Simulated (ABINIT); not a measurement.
System: Ag, space group Fm-3m (No. 225).

Structure:
```xyz
1
Lattice="0.0000 2.0427 2.0427 2.0427 0.0000 2.0427 2.0427 2.0427 0.0000" Properties=species:S:1:pos:R:3 pbc="T T T"
Ag    0.0000    0.0000    0.0000
```

Method: plane-wave DFT, no spin polarisation; energies at scaled volumes of the given cell, shape and fractions fixed, counted from the fit's minimum, third-order Birch-Murnaghan fit (ABINIT 10.8.3). Level: PBE.

```csv
setting,value
k mesh,11×11×11
occupations,Fermi–Dirac
smearing width,0.05 eV
potentials,SPMS NC PBE v1.0
wave cutoff,598.7 eV
```

Predict the energy and pressure against volume. The volume takes the values 16.03, 16.37, 16.71, 17.05, 17.39, 17.73, 18.07 Å³/atom.

A third-order Birch–Murnaghan fit gives V0 = 17.81 Å³/atom, B0 = 91.2 GPa and B′ = 6.2. The energy is 65.74 meV/atom at volume 16.03 Å³/atom and 1.03 meV/atom at 18.07 Å³/atom; the lowest computed point is at volume 17.73 Å³/atom (0.12 meV/atom), in a single well. The pressure falls from 13.32 GPa at volume 16.03 Å³/atom to −1.26 GPa at 18.07 Å³/atom, and changes sign near 17.82 Å³/atom.

```json
{"volume (Å³/atom)": "16.03", "energy (meV/atom)": "65.74", "pressure (GPa)": "13.32"}
{"volume (Å³/atom)": "16.37", "energy (meV/atom)": "40.95", "pressure (GPa)": "10.01"}
{"volume (Å³/atom)": "16.71", "energy (meV/atom)": "22.78", "pressure (GPa)": "7.11"}
{"volume (Å³/atom)": "17.05", "energy (meV/atom)": "10.38", "pressure (GPa)": "4.57"}
{"volume (Å³/atom)": "17.39", "energy (meV/atom)": "3.04", "pressure (GPa)": "2.36"}
{"volume (Å³/atom)": "17.73", "energy (meV/atom)": "0.12", "pressure (GPa)": "0.42"}
{"volume (Å³/atom)": "18.07", "energy (meV/atom)": "1.03", "pressure (GPa)": "-1.26"}
```

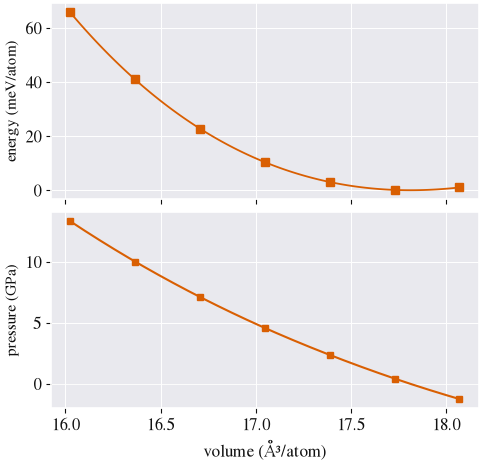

Note: pressures at fixed basis lie under the slope of the energies.

Timing: the PBE equation of state behind this took 53 s (wall time) on one thread of Arm Neoverse V2. The command was `abinit run.abi > log 2>&1`. The host was shared with other jobs, which can slow a run.
